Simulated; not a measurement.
Run report: LiBi₁₄Se₂₁ (charge +1), nudged elastic band (part 1 of 3)

- system: LiBi₁₄Se₂₁ (defect cell, 36 atoms in the cell, total charge +1)
- method: DFT PBE, scalar-relativistic, plane waves, PAW, no spin polarisation

The structure derives from an entry of the Crystallography Open Database.

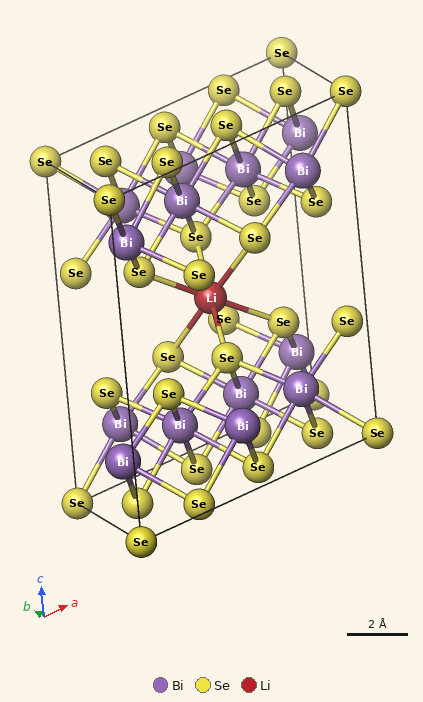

*The input geometry (ball-and-stick view of the cell of the calculation, seen slightly off an axis).*

## Summary

```csv
quantity,value
outcome,converged
"barrier, forward",0.091 eV
"barrier, backward",0.091 eV
electrons treated,548
hardware,"4 threads of Intel Xeon (Granite Rapids), 192 GiB of memory available, shared host"
wall time,39 min (CPU time 2.4 h)
peak memory,9 GiB
```

## Notes

Spin–orbit coupling is left out, which matters for Bi. The order of the saddle point was not checked.

## The input
```yaml
crystal:
  lattice:
    - [-2.0952101547, 10.8870313215, 0.0]
    - [-10.4760507735, 3.6290104405, 0.0]
    - [-4.1904203094, 4.8386805873, 10.4336286178]
  atoms:
    - { symbol: Bi, position: [0.7498332456, 0.1756564644, 0.1889022705] }
    - { symbol: Bi, position: [0.0333448245, 0.314288513, 0.1891095888] }
    - { symbol: Bi, position: [0.3144836533, 0.463528429, 0.1886576607] }
    - { symbol: Bi, position: [0.6100318052, 0.6098772709, 0.1701166488] }
    - { symbol: Bi, position: [0.8855457186, 0.7494397624, 0.1892466353] }
    - { symbol: Bi, position: [0.1756336758, 0.8855947464, 0.1888082018] }
    - { symbol: Bi, position: [0.463526925, 0.033517348, 0.1887805424] }
    - { symbol: Bi, position: [0.5366663655, 0.9667439201, 0.8110710078] }
    - { symbol: Bi, position: [0.8242955898, 0.1144772871, 0.8107125358] }
    - { symbol: Bi, position: [0.1144671477, 0.249955776, 0.8111053461] }
    - { symbol: Bi, position: [0.390118004, 0.3900035136, 0.8298088479] }
    - { symbol: Bi, position: [0.6858474004, 0.5366745655, 0.8109208194] }
    - { symbol: Bi, position: [0.9665352872, 0.6856461367, 0.8113987507] }
    - { symbol: Bi, position: [0.2503542827, 0.8242969382, 0.8108319249] }
    - { symbol: Se, position: [0.1394158474, 0.5727539331, 0.0041150071] }
    - { symbol: Se, position: [0.4271980527, 0.716298129, -0.0041676392] }
    - { symbol: Se, position: [0.716394087, 0.860601814, -0.0041621919] }
    - { symbol: Se, position: [0.0, 0.0, 0.0] }
    - { symbol: Se, position: [0.2836003509, 0.1394237181, 0.0041069802] }
    - { symbol: Se, position: [0.5727828406, 0.2835449821, 0.004172304] }
    - { symbol: Se, position: [0.860547077, 0.4271301777, -0.0042194981] }
    - { symbol: Se, position: [0.9254901669, 0.3510875147, 0.6612511891] }
    - { symbol: Se, position: [0.214539748, 0.4911230628, 0.6653980878] }
    - { symbol: Se, position: [0.4910868425, 0.6289278873, 0.6650995825] }
    - { symbol: Se, position: [0.7792710449, 0.7791741564, 0.6624707478] }
    - { symbol: Se, position: [0.0621505099, 0.9253728275, 0.6612525125] }
    - { symbol: Se, position: [0.3512491587, 0.0620820029, 0.6612829519] }
    - { symbol: Se, position: [0.6288081237, 0.2149806998, 0.6649944644] }
    - { symbol: Se, position: [0.3710387666, 0.7853987493, 0.334571836] }
    - { symbol: Se, position: [0.64890205, 0.9378581385, 0.3386727199] }
    - { symbol: Se, position: [0.9379113293, 0.0745718924, 0.3386235822] }
    - { symbol: Se, position: [0.2209109647, 0.2208050805, 0.3375225492] }
    - { symbol: Se, position: [0.508859673, 0.3711518983, 0.3347093531] }
    - { symbol: Se, position: [0.784981142, 0.508875197, 0.3349801188] }
    - { symbol: Se, position: [0.0747045415, 0.6487355287, 0.3386510143] }
    - { symbol: Li, position: [0.4964698825, 0.5023883423, 0.4999781838] }
total_charge: 1
basis:
  ecutwfc: 420
  xc_grid: 2
kpoints:
  mp_grid: { grid: [2, 2, 2], shift: [0.0, 0.0, 0.0] }
hamiltonian:
  xc: pbe
scf:
  occupations: { method: gaussian, width: 0.02 }
output:
  forces: true
neb:
  images: 5
  f_tol: 0.05
  max_iterations: 70
  order_check: false
  final_atoms:
    - { symbol: Bi, position: [0.752888948, 0.1813058424, 0.1701166488] }
    - { symbol: Bi, position: [0.0284028614, 0.3208683338, 0.1892466353] }
    - { symbol: Bi, position: [0.3184908186, 0.4570233179, 0.1888082018] }
    - { symbol: Bi, position: [0.6063840679, 0.6049459194, 0.1887805424] }
    - { symbol: Bi, position: [0.8926903884, 0.7470850359, 0.1889022705] }
    - { symbol: Bi, position: [0.1762019674, 0.8857170844, 0.1891095888] }
    - { symbol: Bi, position: [0.4573407962, 0.0349570004, 0.1886576607] }
    - { symbol: Bi, position: [0.5329751469, 0.961432085, 0.8298088479] }
    - { symbol: Bi, position: [0.8287045432, 0.1081031369, 0.8109208194] }
    - { symbol: Bi, position: [0.1093924301, 0.2570747082, 0.8113987507] }
    - { symbol: Bi, position: [0.3932114256, 0.3957255097, 0.8108319249] }
    - { symbol: Bi, position: [0.6795235084, 0.5381724916, 0.8110710078] }
    - { symbol: Bi, position: [0.9671527326, 0.6859058585, 0.8107125358] }
    - { symbol: Bi, position: [0.2573242905, 0.8213843474, 0.8111053461] }
    - { symbol: Se, position: [0.1428571429, 0.5714285714, 0.0] }
    - { symbol: Se, position: [0.4264574938, 0.7108522895, 0.0041069802] }
    - { symbol: Se, position: [0.7156399835, 0.8549735535, 0.004172304] }
    - { symbol: Se, position: [0.0034042198, -0.0014412509, -0.0042194981] }
    - { symbol: Se, position: [0.2822729902, 0.1441825046, 0.0041150071] }
    - { symbol: Se, position: [0.5700551956, 0.2877267004, -0.0041676392] }
    - { symbol: Se, position: [0.8592512299, 0.4320303854, -0.0041621919] }
    - { symbol: Se, position: [0.9221281877, 0.3506027279, 0.6624707478] }
    - { symbol: Se, position: [0.2050076527, 0.496801399, 0.6612525125] }
    - { symbol: Se, position: [0.4941063016, 0.6335105743, 0.6612829519] }
    - { symbol: Se, position: [0.7716652665, 0.7864092712, 0.6649944644] }
    - { symbol: Se, position: [0.0683473097, 0.9225160861, 0.6612511891] }
    - { symbol: Se, position: [0.3573968909, 0.0625516342, 0.6653980878] }
    - { symbol: Se, position: [0.6339439854, 0.2003564587, 0.6650995825] }
    - { symbol: Se, position: [0.3637681076, 0.7922336519, 0.3375225492] }
    - { symbol: Se, position: [0.6517168159, 0.9425804697, 0.3347093531] }
    - { symbol: Se, position: [0.9278382849, 0.0803037684, 0.3349801188] }
    - { symbol: Se, position: [0.2175616844, 0.2201641001, 0.3386510143] }
    - { symbol: Se, position: [0.5138959095, 0.3568273207, 0.334571836] }
    - { symbol: Se, position: [0.7917591928, 0.50928671, 0.3386727199] }
    - { symbol: Se, position: [0.0807684721, 0.6460004638, 0.3386235822] }
    - { symbol: Li, position: [0.6393270253, 0.0738169138, 0.4999781838] }
```

Launched with:
```bash
dft run input.yaml --threads 4 --pin off --max-ram 10240MiB --backend cpu --events-out ev --progress --plain --runs-dir out
```

## Output
```
Warning: neb: disabling space-group detection — the band's intermediate images generally break the endpoint symmetry, so no spatial operation reduces the k-mesh or symmetrises the density, except that a semilocal band can use its path's symmetry ahead of convergence; time reversal is kept, so that k and −k are solved as one point where they differ and the mesh holds both, and exact exchange and, on two spinor components, a DFT+U term hold to it where the run has them: on two components no moment then forms, and a state that bears one, which a typed moment (crystal.atoms[].spin; refused beside efield: under a hybrid functional) reaches, can lie lower, under hf by electronvolts; crystal.symmetry.detect: false (a key that needs symmetry detection or time reversal refuses this as the deck is read) with time_reversal: false beside it drops time reversal too
Engine: dft, x86_64-unknown-linux-gnu
Pseudopotentials: kind: paw
Pseudopotential: Bi, paw, valence charge 15, recommended cutoff 420 eV (normal), Bi.paw
Pseudopotential: Se, paw, valence charge 16, recommended cutoff 420 eV (normal), Se.paw
Pseudopotential: Li, paw, valence charge 3, recommended cutoff 420 eV (normal), Li.paw
Functional definition: PBE
  parameter kappa = 0.804
  parameter beta = 0.06672455060314922
  exchange = pbe_x(kappa = kappa, mu = beta*pi^2/3)
  correlation = pbe_c(beta = beta)
NEB image 0
Crystal: 36 atoms, lattice volume = 1110.655 Å³
Basis set: ecut = 420 eV, 21731 PW (Γ), exchange–correlation on 150×150×180 points (8 copies of the dense FFT grid, shifted against one another)
Bands: 329, of which v1, the nominal top of the filled ones, is band 274 counted from 1 (273 counted from 0)
Symmetry: 1 space group operations
k-points: 8
Non-local potential: Bi, projectors of the file, l = 0: 2, l = 1: 2, l = 2: 2, l = 3: 2
Non-local potential: Se, projectors of the file, l = 0: 2, l = 1: 2, l = 2: 3, l = 3: 1
Non-local potential: Li, projectors of the file, l = 0: 3, l = 1: 2, l = 2: 1
PAW form: soft (Blöchl's): semilocal exchange-correlation on the pseudo side does not see the compensation charge
PAW one-centre angular grid: Bi, 590 points (default); XC on 64 Gauss nodes
PAW one-centre angular grid: Se, 590 points (default); XC on 64 Gauss nodes
PAW one-centre angular grid: Li, 110 points (default); XC on 64 Gauss nodes
Initial density: superposition of atomic densities (neutral atoms scaled as one to the charged cell's electrons: chi_scale 0, normalization atom), corrected by the library's trained network
Initial wavefunctions: pseudopotential atomic-orbital guess
Functional: x = pbe(κ = 0.804, μ = 0.2195149727645171), c = pbe(β = 0.06672455060314922)
SCF iter   1: F=—  HF=-288630.316071 eV  |F-HF|=—  |Δ(HF+E_count)|=         —  Δρ=4.64e-3  dr2=4.02e-1  ethr=1.77e-3  ⟨swp⟩=6.0  Hψ=9562  notcnv=0  defer=47
preconditioner: auto → Resta (q_TF=auto, 2.425 Å⁻¹)  ε∞=3.9  [insulator: Δε(μ)=0.737 eV  Ē_g=9.098 eV  σ=0.020 eV  W_gap=1.00  n_scr=284 (ndim 8)  ℏωp=15.6 eV  f_vac=0.101  D(μ)=0.00/eV (n_scr^D=0)  ε∞_Penn≈3.9]
SCF iter   2: F=—  HF=-288630.197304 eV  |F-HF|=—  |Δ(HF+E_count)|=   1.19e-1  Δρ=2.28e-3  dr2=7.57e-2  ethr=7.34e-5  ⟨swp⟩=2.1  Hψ=4431  notcnv=0  defer=386
SCF iter   3: F=—  HF=-288630.172394 eV  |F-HF|=—  |Δ(HF+E_count)|=   2.49e-2  Δρ=1.15e-3  dr2=2.92e-2  ethr=1.38e-5  ⟨swp⟩=2.0  Hψ=2999  notcnv=0  defer=386
SCF iter   4: F=—  HF=-288630.164596 eV  |F-HF|=—  |Δ(HF+E_count)|=   7.80e-3  Δρ=2.85e-4  dr2=2.07e-3  ethr=5.32e-6  ⟨swp⟩=3.0  Hψ=4492  notcnv=0  defer=386
SCF iter   5: F=—  HF=-288630.164274 eV  |F-HF|=—  |Δ(HF+E_count)|=   3.22e-4  Δρ=9.49e-5  dr2=1.59e-4  ethr=3.78e-7  ⟨swp⟩=2.0  Hψ=4438  notcnv=0  defer=386
SCF iter   6: F=—  HF=-288630.164361 eV  |F-HF|=—  |Δ(HF+E_count)|=   8.75e-5  Δρ=4.32e-5  dr2=3.80e-5  ethr=2.91e-8  ⟨swp⟩=2.0  Hψ=4118  notcnv=0  defer=386
SCF iter   7: F=—  HF=-288630.165120 eV  |F-HF|=—  |Δ(HF+E_count)|=   7.58e-4  Δρ=1.89e-5  dr2=9.13e-6  ethr=6.93e-9  ⟨swp⟩=2.0  Hψ=4438  notcnv=0  defer=386
SCF iter   8: F=—  HF=-288630.165126 eV  |F-HF|=—  |Δ(HF+E_count)|=   6.73e-6  Δρ=5.83e-6  dr2=8.32e-7  ethr=1.67e-9  ⟨swp⟩=2.0  Hψ=4438  notcnv=0  defer=386
SCF iter   9: F=-288630.165127 eV  HF=-288630.165127 eV  |F-HF|=2.58e-7  |Δ(HF+E_count)|=   5.17e-7  Δρ=2.21e-6  dr2=9.63e-8  ethr=1.82e-11  ⟨swp⟩=2.1  Hψ=9296  notcnv=0
SCF 1 converged in 9 iterations: F = -288630.165127 eV  dr2 = 9.63e-8
  greatest PAW one-centre occupation: 1.000 electrons in one spin orbital (limit 2), on the Se atom at site 30 (counted from 0), in its partial waves of l = 2
NSCF: frozen V_eff on 8 k-points
NEB image 6
SCF iter   1: F=—  HF=-288630.315975 eV  |F-HF|=—  |Δ(HF+E_count)|=         —  Δρ=4.64e-3  dr2=4.02e-1  ethr=1.77e-3  ⟨swp⟩=6.0  Hψ=9558  notcnv=0  defer=59
SCF iter   2: F=—  HF=-288630.197316 eV  |F-HF|=—  |Δ(HF+E_count)|=   1.19e-1  Δρ=2.28e-3  dr2=7.57e-2  ethr=7.34e-5  ⟨swp⟩=2.1  Hψ=4431  notcnv=0  defer=386
SCF iter   3: F=—  HF=-288630.172378 eV  |F-HF|=—  |Δ(HF+E_count)|=   2.49e-2  Δρ=1.15e-3  dr2=2.92e-2  ethr=1.38e-5  ⟨swp⟩=2.0  Hψ=2999  notcnv=0  defer=386
SCF iter   4: F=—  HF=-288630.164579 eV  |F-HF|=—  |Δ(HF+E_count)|=   7.80e-3  Δρ=2.85e-4  dr2=2.07e-3  ethr=5.32e-6  ⟨swp⟩=3.0  Hψ=4492  notcnv=0  defer=386
SCF iter   5: F=—  HF=-288630.164263 eV  |F-HF|=—  |Δ(HF+E_count)|=   3.16e-4  Δρ=9.48e-5  dr2=1.59e-4  ethr=3.77e-7  ⟨swp⟩=2.0  Hψ=4438  notcnv=0  defer=386
SCF iter   6: F=—  HF=-288630.164357 eV  |F-HF|=—  |Δ(HF+E_count)|=   9.42e-5  Δρ=4.32e-5  dr2=3.77e-5  ethr=2.90e-8  ⟨swp⟩=2.0  Hψ=4118  notcnv=0  defer=386
SCF iter   7: F=—  HF=-288630.165120 eV  |F-HF|=—  |Δ(HF+E_count)|=   7.62e-4  Δρ=1.89e-5  dr2=9.11e-6  ethr=6.88e-9  ⟨swp⟩=2.0  Hψ=4438  notcnv=0  defer=386
SCF iter   8: F=—  HF=-288630.165126 eV  |F-HF|=—  |Δ(HF+E_count)|=   6.67e-6  Δρ=5.83e-6  dr2=8.36e-7  ethr=1.66e-9  ⟨swp⟩=2.0  Hψ=4438  notcnv=0  defer=386
SCF iter   9: F=-288630.165127 eV  HF=-288630.165127 eV  |F-HF|=2.58e-7  |Δ(HF+E_count)|=   5.19e-7  Δρ=2.21e-6  dr2=9.62e-8  ethr=1.82e-11  ⟨swp⟩=2.1  Hψ=9296  notcnv=0
SCF 2 converged in 9 iterations: F = -288630.165127 eV  dr2 = 9.62e-8
[... from here on the iterations of each SCF are left out, up to the last one ...]
NSCF: frozen V_eff on 8 k-points
NEB end point (image 0): max|allowed force component| = 8.217e-3 eV/Å (the criterion of neb.relax_end_points is 1.000e-2)
NEB end point (image 6): max|allowed force component| = 8.217e-3 eV/Å (the criterion of neb.relax_end_points is 1.000e-2)
NEB image 1
preconditioner: auto → Resta (q_TF=auto, 2.425 Å⁻¹)  ε∞=3.9  [insulator: Δε(μ)=0.738 eV  Ē_g=9.096 eV  σ=0.020 eV  W_gap=1.00  n_scr=284 (ndim 8)  ℏωp=15.6 eV  f_vac=0.102  D(μ)=0.00/eV (n_scr^D=0)  ε∞_Penn≈3.9]
SCF 3 converged in 9 iterations: F = -288630.077749 eV  dr2 = 9.60e-8
NEB image 2
preconditioner: auto → Resta (q_TF=auto, 2.425 Å⁻¹)  ε∞=3.9  [insulator: Δε(μ)=0.746 eV  Ē_g=9.095 eV  σ=0.020 eV  W_gap=1.00  n_scr=284 (ndim 8)  ℏωp=15.6 eV  f_vac=0.105  D(μ)=0.00/eV (n_scr^D=0)  ε∞_Penn≈3.9]
SCF 4 converged in 10 iterations: F = -288629.632199 eV  dr2 = 1.36e-8
NEB image 3
preconditioner: auto → Resta (q_TF=auto, 2.425 Å⁻¹)  ε∞=3.9  [insulator: Δε(μ)=0.753 eV  Ē_g=9.095 eV  σ=0.020 eV  W_gap=1.00  n_scr=284 (ndim 8)  ℏωp=15.6 eV  f_vac=0.105  D(μ)=0.00/eV (n_scr^D=0)  ε∞_Penn≈3.9]
SCF 5 converged in 9 iterations: F = -288629.218009 eV  dr2 = 9.89e-8
NEB image 4
preconditioner: auto → Resta (q_TF=auto, 2.425 Å⁻¹)  ε∞=3.9  [insulator: Δε(μ)=0.747 eV  Ē_g=9.095 eV  σ=0.020 eV  W_gap=1.00  n_scr=284 (ndim 8)  ℏωp=15.6 eV  f_vac=0.105  D(μ)=0.00/eV (n_scr^D=0)  ε∞_Penn≈3.9]
SCF 6 converged in 10 iterations: F = -288629.604344 eV  dr2 = 1.36e-8
NEB image 5
preconditioner: auto → Resta (q_TF=auto, 2.425 Å⁻¹)  ε∞=3.9  [insulator: Δε(μ)=0.738 eV  Ē_g=9.096 eV  σ=0.020 eV  W_gap=1.00  n_scr=284 (ndim 8)  ℏωp=15.6 eV  f_vac=0.103  D(μ)=0.00/eV (n_scr^D=0)  ε∞_Penn≈3.9]
SCF 7 converged in 9 iterations: F = -288630.068251 eV  dr2 = 9.70e-8
NEB iter   1: max|band force component| = 1.984e0 eV/Å  barrier→ = 0.9471 eV  barrier← = 0.9471 eV  Δτ_max = 0.1714 Å  (65 SCF iters)
NEB image 1
Initial density: handed on by an earlier stage of this run
Initial wavefunctions: those handed on with the density
preconditioner: auto → Resta (q_TF=auto, 2.425 Å⁻¹)  ε∞=3.9  [insulator: Δε(μ)=0.743 eV  Ē_g=9.102 eV  σ=0.020 eV  W_gap=1.00  n_scr=284 (ndim 8)  ℏωp=15.6 eV  f_vac=0.110  D(μ)=0.00/eV (n_scr^D=0)  ε∞_Penn≈3.9]
SCF 8 converged in 9 iterations: F = -288630.093640 eV  dr2 = 3.44e-8
NEB image 2
preconditioner: auto → Resta (q_TF=auto, 2.425 Å⁻¹)  ε∞=3.9  [insulator: Δε(μ)=0.753 eV  Ē_g=9.111 eV  σ=0.020 eV  W_gap=1.00  n_scr=284 (ndim 8)  ℏωp=15.6 eV  f_vac=0.114  D(μ)=0.00/eV (n_scr^D=0)  ε∞_Penn≈3.9]
SCF 9 converged in 9 iterations: F = -288629.882515 eV  dr2 = 8.05e-8
NEB image 3
preconditioner: auto → Resta (q_TF=auto, 2.425 Å⁻¹)  ε∞=3.9  [insulator: Δε(μ)=0.758 eV  Ē_g=9.114 eV  σ=0.020 eV  W_gap=1.00  n_scr=284 (ndim 8)  ℏωp=15.6 eV  f_vac=0.115  D(μ)=0.00/eV (n_scr^D=0)  ε∞_Penn≈3.9]
SCF 10 converged in 10 iterations: F = -288629.681443 eV  dr2 = 2.05e-8
NEB image 4
preconditioner: auto → Resta (q_TF=auto, 2.425 Å⁻¹)  ε∞=3.9  [insulator: Δε(μ)=0.754 eV  Ē_g=9.111 eV  σ=0.020 eV  W_gap=1.00  n_scr=284 (ndim 8)  ℏωp=15.6 eV  f_vac=0.114  D(μ)=0.00/eV (n_scr^D=0)  ε∞_Penn≈3.9]
SCF 11 converged in 9 iterations: F = -288629.869880 eV  dr2 = 7.88e-8
NEB image 5
preconditioner: auto → Resta (q_TF=auto, 2.425 Å⁻¹)  ε∞=3.9  [insulator: Δε(μ)=0.744 eV  Ē_g=9.103 eV  σ=0.020 eV  W_gap=1.00  n_scr=284 (ndim 8)  ℏωp=15.6 eV  f_vac=0.110  D(μ)=0.00/eV (n_scr^D=0)  ε∞_Penn≈3.9]
SCF 12 converged in 9 iterations: F = -288630.088923 eV  dr2 = 3.34e-8
NEB iter   2: max|band force component| = 8.909e-1 eV/Å  barrier→ = 0.4837 eV  barrier← = 0.4837 eV  Δτ_max = 0.0840 Å  (46 SCF iters)
[... from here on the SCF iterations and repeated set-up lines of each step are left out, up to the last step ...]
NEB image 1
SCF 13 converged in 8 iterations: F = -288630.119358 eV  dr2 = 3.77e-8
NEB image 2
SCF 14 converged in 9 iterations: F = -288629.954474 eV  dr2 = 2.28e-8
NEB image 3
SCF 15 converged in 9 iterations: F = -288629.819433 eV  dr2 = 2.94e-8
NEB image 4
SCF 16 converged in 9 iterations: F = -288629.944530 eV  dr2 = 2.21e-8
NEB image 5
SCF 17 converged in 8 iterations: F = -288630.114219 eV  dr2 = 3.78e-8
NEB iter   3: max|band force component| = 1.147e-1 eV/Å  barrier→ = 0.3457 eV  barrier← = 0.3457 eV  CI = image 3  Δτ_max = 0.0326 Å  (43 SCF iters)
NEB image 1
SCF 18 converged in 7 iterations: F = -288630.119816 eV  dr2 = 1.73e-8
NEB image 2
SCF 19 converged in 8 iterations: F = -288629.960520 eV  dr2 = 1.61e-8
NEB image 3
SCF 20 converged in 8 iterations: F = -288629.841152 eV  dr2 = 4.09e-8
NEB image 4
SCF 21 converged in 8 iterations: F = -288629.957663 eV  dr2 = 1.98e-8
NEB image 5
SCF 22 converged in 7 iterations: F = -288630.116695 eV  dr2 = 1.80e-8
NEB iter   4: max|band force component| = 5.694e-2 eV/Å  barrier→ = 0.3240 eV  barrier← = 0.3240 eV  CI = image 3  Δτ_max = 0.0683 Å  (38 SCF iters)
NEB image 1
SCF 23 converged in 6 iterations: F = -288630.120580 eV  dr2 = 9.72e-8
NEB image 2
SCF 24 converged in 8 iterations: F = -288629.965816 eV  dr2 = 1.43e-8
NEB image 3
SCF 25 converged in 8 iterations: F = -288629.849540 eV  dr2 = 2.34e-8
NEB image 4
SCF 26 converged in 8 iterations: F = -288629.962200 eV  dr2 = 1.90e-8
NEB image 5
SCF 27 converged in 7 iterations: F = -288630.116995 eV  dr2 = 2.50e-8
NEB iter   5: max|band force component| = 8.312e-2 eV/Å  barrier→ = 0.3156 eV  barrier← = 0.3156 eV  CI = image 3  Δτ_max = 0.0342 Å  (37 SCF iters)
NEB image 1
SCF 28 converged in 7 iterations: F = -288630.120728 eV  dr2 = 9.90e-9
NEB image 2
SCF 29 converged in 7 iterations: F = -288629.969450 eV  dr2 = 5.22e-8
NEB image 3
SCF 30 converged in 7 iterations: F = -288629.853448 eV  dr2 = 5.95e-8
NEB image 4
SCF 31 converged in 7 iterations: F = -288629.965806 eV  dr2 = 4.84e-8
NEB image 5
SCF 32 converged in 6 iterations: F = -288630.117150 eV  dr2 = 9.47e-8
NEB iter   6: max|band force component| = 1.056e-1 eV/Å  barrier→ = 0.3117 eV  barrier← = 0.3117 eV  CI = image 3  Δτ_max = 0.0683 Å  (34 SCF iters)
NEB image 1
SCF 33 converged in 7 iterations: F = -288630.120971 eV  dr2 = 6.88e-8
```
